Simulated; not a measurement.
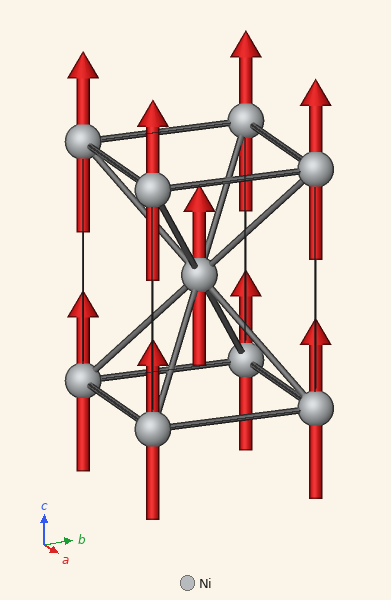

Shown here is a ball-and-stick view of the crystal, taken slightly off an axis. One simulation cell is framed, with atoms on its boundary repeated. Arrows are the site magnetic moments above 0.25 μB; longer means larger, and red and blue are up and down (without spin-orbit coupling the axis itself is arbitrary).

This is the state reached for Ni. Results below were computed with an electronic-structure code, DFT, PBE0, plane waves (420 eV) with PAW, scalar-relativistic; the settings were k-mesh 7×7×5, Fermi-Dirac smearing of 0.1 eV, collinear spins.

**What do the arrows say about the order?**

Ferromagnetic (within this cell). Site moments: 2 Ni +1.0 μB. The net spin moment of the whole cell is 1.8 μB.

Origin of the cell: a structure as deposited in the Crystallography Open Database. Earlier steps of the study may have refined or changed the cell and positions. The program was used for an electronic-structure calculation on it.

Cost: the run behind this (2 atoms in its input) needed 19 s of wall time on 4 threads (processor not recorded). The program was a development build.
